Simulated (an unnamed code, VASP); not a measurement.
# TaC: VASP beside the unnamed code, part 2 of 2

Aim: how closely do two programs agree when they are given the same cell, functional and k mesh?  The structure shown is the end of the VASP relaxation below.

VASP 6.6.1 and the unnamed code.

So far: The structure; VASP: relaxation, PBE.

### Step 3. The unnamed code: single point, PBE

Level of this step: the unnamed code beside VASP: Kohn-Sham DFT, plane waves, PBE (unnamed code).

The unnamed code runs on its default PAW (the set named soft_2) files.

The same cell, functional, mesh and smearing now go to the unnamed code, which takes its cutoff from its data sets.

Input file input.yaml:

```yaml
crystal:
  lattice:
    - [6.29890721, 0.0, 0.0]
    - [0.0, 6.29890721, 0.0]
    - [0.0, 0.0, 24.9172]
  atoms:
    - { symbol: Ta, position: [0.25, 0.25, 0.31183279] }
    - { symbol: Ta, position: [0.25, 0.75, 0.31183279] }
    - { symbol: Ta, position: [0.75, 0.25, 0.31183279] }
    - { symbol: Ta, position: [0.75, 0.75, 0.31183279] }
    - { symbol: Ta, position: [0.5, 0.5, 0.398966] }
    - { symbol: Ta, position: [0.5, 0.0, 0.398966] }
    - { symbol: Ta, position: [0.0, 0.5, 0.398966] }
    - { symbol: Ta, position: [0.0, 0.0, 0.398966] }
    - { symbol: Ta, position: [0.75, 0.75, 0.48281689] }
    - { symbol: Ta, position: [0.75, 0.25, 0.48281689] }
    - { symbol: Ta, position: [0.25, 0.75, 0.48281689] }
    - { symbol: Ta, position: [0.25, 0.25, 0.48281689] }
    - { symbol: C, position: [0.5, 0.5, 0.31183279] }
    - { symbol: C, position: [0.5, 0.0, 0.31183279] }
    - { symbol: C, position: [0.0, 0.5, 0.31183279] }
    - { symbol: C, position: [0.0, 0.0, 0.31183279] }
    - { symbol: C, position: [0.75, 0.75, 0.39766028] }
    - { symbol: C, position: [0.75, 0.25, 0.39766028] }
    - { symbol: C, position: [0.25, 0.75, 0.39766028] }
    - { symbol: C, position: [0.25, 0.25, 0.39766028] }
    - { symbol: C, position: [0.0, 0.0, 0.49124651] }
    - { symbol: C, position: [0.0, 0.5, 0.49124651] }
    - { symbol: C, position: [0.5, 0.0, 0.49124651] }
    - { symbol: C, position: [0.5, 0.5, 0.49124651] }
hamiltonian:
  xc: pbe
  pseudopotentials: { kind: paw }
kpoints:
  mp_grid: { grid: [3, 3, 1] }
scf:
  occupations: { method: gaussian, width: 0.1 }
  n_extra_bands: 10
efield:
  axis: 3
  dipole_correction: true
  ramp_width: 0.04
output:
  forces: true
  eigenvalues: true
```

Run with:

```bash
$ dft run input.yaml --threads 8 --pin off --max-ram 18432MiB --backend cpu --events-out ev --progress --plain --runs-dir out
```

Numbers of over 12 decimals in the logs are rounded to 6 here.

The log of the run:

```text
scf.n_extra_bands = 10 over 102 filled bands (N_el = 204.0): the run solves 112 bands
Engine: dft, aarch64-unknown-linux-gnu
Pseudopotentials: kind: paw
Pseudopotential: Ta, paw, valence charge 13, recommended cutoff 420 eV (normal), Ta.paw
Pseudopotential: C, paw, valence charge 4, recommended cutoff 420 eV (normal), C.paw
Functional definition: PBE
  parameter kappa = 0.804
  parameter beta = 0.066725
  exchange = pbe_x(kappa = kappa, mu = beta*pi^2/3)
  correlation = pbe_c(beta = beta)
Crystal: 24 atoms, lattice volume = 988.621 Å³
Basis set: ecut = 420 eV, 19367 PW (Γ), exchange–correlation on 90×90×360 points (8 copies of the dense FFT grid, shifted against one another)
Bands: 112, of which v1, the nominal top of the filled ones, is band 102 counted from 1 (101 counted from 0)
Symmetry: 32 space group operations
Space group: P4mm (ITA 99), of the structure as read, at distance tolerance 1.0e-4 Å
k-points: 3 of 9
Non-local potential: Ta, projectors of the file, l = 0: 3, l = 1: 2, l = 2: 2, l = 3: 1
Non-local potential: C, projectors of the file, l = 0: 2, l = 1: 2, l = 2: 1
PAW form: soft (Blöchl's): semilocal exchange-correlation on the pseudo side does not see the compensation charge
PAW one-centre angular grid: Ta, 590 points (default); XC on 64 Gauss nodes
PAW one-centre angular grid: C, 110 points (default); XC on 64 Gauss nodes
Initial density: superposition of atomic densities (neutral atoms: chi_scale 0, normalization atom), corrected by the library's trained network
Initial wavefunctions: pseudopotential atomic-orbital guess
Functional: x = pbe(κ = 0.804, μ = 0.219515), c = pbe(β = 0.066725)
SCF iter   1: F=—  HF=-122204.157975 eV  |F-HF|=—  |Δ(HF+E_count)|=         —  Δρ=3.98e-3  dr2=1.27e0  ethr=1.77e-3  p=-0.021 e·Å  D=-3.87e-3 V/Å  ΔV_dip=0.10 eV  dr2_dipole=1.36e-1  V_vac-E_F(+/−)=3.64/3.55 eV  ⟨swp⟩=9.3  Hψ=1777  notcnv=0
efield: sawtooth ramp at fractional position 0.8815 (placed from the atoms, in the widest stretch of the axis that holds none; the zero of the levels goes with the place), width 0.0400; the density the first Hamiltonian is built on has a dipole p = -0.021 e·Å; the dipole correction subtracts the counter field D = -3.87e-3 V/Å, which shifts the + side's vacuum level by +0.10 eV against the − side's; the planar-averaged density in the ramp window peaks in size at 5.2e-6 e/Å³
preconditioner: auto → LDOS  [metal: Δε(μ)=0.095 eV  Ē_g=6.592 eV  σ=0.100 eV  W_gap=0.49  n_scr=148 (ndim 8)  ℏωp=12.3 eV  f_vac=0.659  D(μ)=10.81/eV (n_scr^D=38)  β→1.0]
SCF iter   2: F=—  HF=-122204.091941 eV  |F-HF|=—  |Δ(HF+E_count)|=   6.60e-2  Δρ=3.16e-3  dr2=2.65e-1  ethr=6.24e-4  p=-0.081 e·Å  D=-1.48e-2 V/Å  ΔV_dip=0.37 eV  dr2_dipole=4.70e-6  V_vac-E_F(+/−)=3.59/3.22 eV  ⟨swp⟩=4.0  Hψ=577  notcnv=0  defer=7
SCF iter   3: F=—  HF=-122204.058960 eV  |F-HF|=—  |Δ(HF+E_count)|=   3.30e-2  Δρ=8.35e-4  dr2=3.21e-2  ethr=1.30e-4  p=-0.076 e·Å  D=-1.38e-2 V/Å  ΔV_dip=0.34 eV  dr2_dipole=3.02e-3  V_vac-E_F(+/−)=3.58/3.23 eV  ⟨swp⟩=2.0  Hψ=504  notcnv=0  defer=7
SCF iter   4: F=—  HF=-122204.057300 eV  |F-HF|=—  |Δ(HF+E_count)|=   1.66e-3  Δρ=2.11e-4  dr2=2.00e-3  ethr=1.57e-5  p=-0.083 e·Å  D=-1.51e-2 V/Å  ΔV_dip=0.38 eV  dr2_dipole=2.05e-4  V_vac-E_F(+/−)=3.54/3.16 eV  ⟨swp⟩=2.3  Hψ=527  notcnv=0  defer=6
SCF iter   5: F=—  HF=-122204.057139 eV  |F-HF|=—  |Δ(HF+E_count)|=   1.61e-4  Δρ=6.90e-5  dr2=7.91e-5  ethr=9.80e-7  p=-0.085 e·Å  D=-1.56e-2 V/Å  ΔV_dip=0.39 eV  dr2_dipole=1.81e-7  V_vac-E_F(+/−)=3.52/3.13 eV  ⟨swp⟩=3.3  Hψ=520  notcnv=0  defer=6
SCF iter   6: F=—  HF=-122204.056892 eV  |F-HF|=—  |Δ(HF+E_count)|=   2.47e-4  Δρ=1.94e-5  dr2=1.08e-5  ethr=3.88e-8  p=-0.085 e·Å  D=-1.55e-2 V/Å  ΔV_dip=0.39 eV  dr2_dipole=7.20e-10  V_vac-E_F(+/−)=3.51/3.13 eV  ⟨swp⟩=3.0  Hψ=613  notcnv=0  defer=5
SCF iter   7: F=—  HF=-122204.056893 eV  |F-HF|=—  |Δ(HF+E_count)|=   8.46e-7  Δρ=5.87e-6  dr2=6.85e-7  ethr=5.30e-9  p=-0.085 e·Å  D=-1.55e-2 V/Å  ΔV_dip=0.39 eV  dr2_dipole=9.09e-8  V_vac-E_F(+/−)=3.51/3.12 eV  ⟨swp⟩=3.7  Hψ=670  notcnv=0  defer=5
SCF iter   8: F=-122204.056894 eV  HF=-122204.056894 eV  |F-HF|=6.39e-8  |Δ(HF+E_count)|=   2.45e-7  Δρ=2.01e-6  dr2=7.19e-8  ethr=4.90e-11  p=-0.084 e·Å  D=-1.54e-2 V/Å  ΔV_dip=0.38 eV  dr2_dipole=2.73e-9  V_vac-E_F(+/−)=3.51/3.12 eV  ⟨swp⟩=17.0  Hψ=1828  notcnv=0
SCF 1 converged in 8 iterations: F = -122204.056894 eV  dr2 = 7.19e-8
  greatest PAW one-centre occupation: 0.999 electrons in one spin orbital (limit 2), on the Ta atom at site 7 (counted from 0), in its partial waves of l = 0
SCF converged after 8 iterations
Free energy (F): -122204.056894 eV
Harris-Foulkes:  -122204.056894 eV  (|F-HF|=6.39e-8)
Internal energy: -122203.994490 eV  (E = F + TS)
E sigma→0 (E₀):  -122204.025692 eV
Entropy (-TS):   -0.062404 eV (-2.600 meV/atom)
Fermi energy:    2.973605 eV
Dipole field:    D = -0.015417 V/Å  (p = -0.084232 e·Å, saw-weighted, corrected)
Work function:   Φ+ = 3.5064 eV   Φ− = 3.1223 eV
Levels:          The Fermi level and band energies are counted from a zero that moves with the ramp; work functions are not
--- Per-component energies (eV) ---
  E_band       = -4208.582549
  E_kinetic    = 5447.980844
  E_local      = -227273.148440  (includes V_loc(G=0)·N_el)
  E_nonlocal   = 493.018749
  E_hartree    = 110863.207688
  E_xc         = -3200.630066
  E_vxc        = -3166.176205  (∫ρ·V_xc dr)
  E_paw        = -101948.751423  (= ΣΔE_a)
  E_vpaw       = -1436.392891  (= ΣTr[D̂ρ^β])
  E_aug_tail   = 0.001913  (compensation charges beyond the density's cutoff)
  E_efield     = 0.000649  (sawtooth field / dipole correction)
  E_vefield    = -0.242349  (∫n·V_field dr)
  E_ewald      = 93414.325596
  E_smearing   = -0.062404  (= −TS)
  E_closure    = 0.000000  (closes the sum)
  Σ components = -122204.056894   (vs F -122204.056894, Δ=0.00e0)
--- Forces (eV/Å), atoms counted from 1 ---
  atom   1  Ta    -0.00000000     0.00000000     1.84823051
  atom   2  Ta    -0.00000000     0.00000000     1.84823051
  atom   3  Ta    -0.00000000    -0.00000000     1.84823051
  atom   4  Ta    -0.00000000    -0.00000000     1.84823051
  atom   5  Ta    -0.00000000     0.00000000    -0.01916628
  atom   6  Ta    -0.00000000    -0.00000000    -0.01916628
  atom   7  Ta    -0.00000000     0.00000000    -0.01916628
  atom   8  Ta     0.00000000     0.00000000    -0.01916628
  atom   9  Ta     0.00000000    -0.00000000     0.04110467
  atom  10  Ta     0.00000000    -0.00000000     0.04110467
  atom  11  Ta     0.00000000     0.00000000     0.04110467
  atom  12  Ta     0.00000000    -0.00000000     0.04110467
  atom  13  C      0.00000000     0.00000000    -1.86837255
  atom  14  C      0.00000000     0.00000000    -1.86837255
  atom  15  C      0.00000000     0.00000000    -1.86837255
  atom  16  C      0.00000000     0.00000000    -1.86837255
  atom  17  C      0.00000000    -0.00000000     0.00311153
  atom  18  C      0.00000000     0.00000000     0.00311153
  atom  19  C     -0.00000000     0.00000000     0.00311153
  atom  20  C      0.00000000    -0.00000000     0.00311153
  atom  21  C     -0.00000000     0.00000000    -0.00479087
  atom  22  C     -0.00000000     0.00000000    -0.00479087
  atom  23  C     -0.00000000     0.00000000    -0.00479087
  atom  24  C      0.00000000    -0.00000000    -0.00479087
  max |Σ_I F_I| component: 4.68e-4 eV/Å
--- Band table (eV) ---
  k-point 0: bands = [... 98 lower, 2.0114, 2.4410, 2.4410, 2.7553, 3.2195, 3.2195, 3.6444, 3.6444, ... 6 higher]
  k-point 1: bands = [... 98 lower, 2.1199, 2.1723, 2.7231, 2.8871, 2.9161, 2.9992, 3.1314, 3.3951, ... 6 higher]
  k-point 2: bands = [... 98 lower, 1.6983, 1.6983, 2.8592, 3.2248, 3.3863, 3.6398, 3.6398, 3.8403, ... 6 higher]
```

Elapsed: 8.6 s, on 8 threads of Arm Neoverse N1, shared host; peak memory 1.8 GiB; 64 s of CPU time.

### Step 4. Side by side

Known differences besides the PAW data sets themselves: the data sets hold 204 valence electrons in the unnamed code (default PAW (the set named soft_2) files) and 108 in VASP; the cutoff is 420 eV in the unnamed code and 400 eV in VASP (PREC = Normal, projectors in real space). Total energies have different zeros and are not compared.

Forces on 10 of the 24 atoms, picked by the larger force of the two programs (eV/Å; atoms numbered as in POSCAR):

| atom | unnamed code x, y, z | VASP x, y, z |
| --- | --- | --- |
| Ta1 | 0.000, 0.000, 1.848 | 0.000, 0.000, 1.890 |
| Ta2 | 0.000, 0.000, 1.848 | 0.000, 0.000, 1.890 |
| Ta3 | 0.000, 0.000, 1.848 | 0.000, 0.000, 1.890 |
| Ta4 | 0.000, 0.000, 1.848 | 0.000, 0.000, 1.890 |
| Ta9 | 0.000, 0.000, 0.041 | 0.000, 0.000, 0.010 |
| Ta12 | 0.000, 0.000, 0.041 | 0.000, 0.000, 0.010 |
| C13 | 0.000, 0.000, -1.868 | 0.000, 0.000, -1.912 |
| C14 | 0.000, 0.000, -1.868 | 0.000, 0.000, -1.912 |
| C15 | 0.000, 0.000, -1.868 | 0.000, 0.000, -1.912 |
| C16 | 0.000, 0.000, -1.868 | 0.000, 0.000, -1.912 |

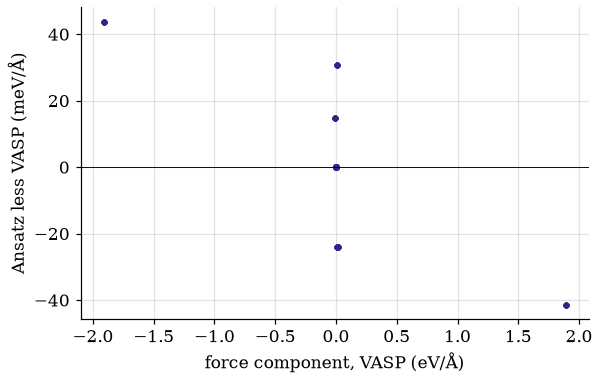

Difference of the force components against their size.

The forces differ by 18 meV/Å r.m.s., which is 2.9 % of the r.m.s. force of 0.63 eV/Å (both taken over all components, held atoms included).

### Step 5. Outcome

```json
{"r.m.s. force difference (single point, PBE)": "2.9 % of the r.m.s. force"}
```

The r.m.s. force difference is 2.9 % of the r.m.s. force (single point, PBE), at about the 3 % picked in this series as the mark of a large difference. How closely two codes agree says nothing of how well the functional describes the real material.

[Lines on the potential files, build, host, timing and source positions are cut from VASP's logs without a mark.]

[Logs are printed without paths, hosts, clocks, repeated set-up lines and the standing remarks that a program may print on its own settings, such as how far it seeks lower states.]

[Hosts, paths, dates, database ids (printed as entryN), source tags and the programs' standing remarks are cut or masked in the printed files.]
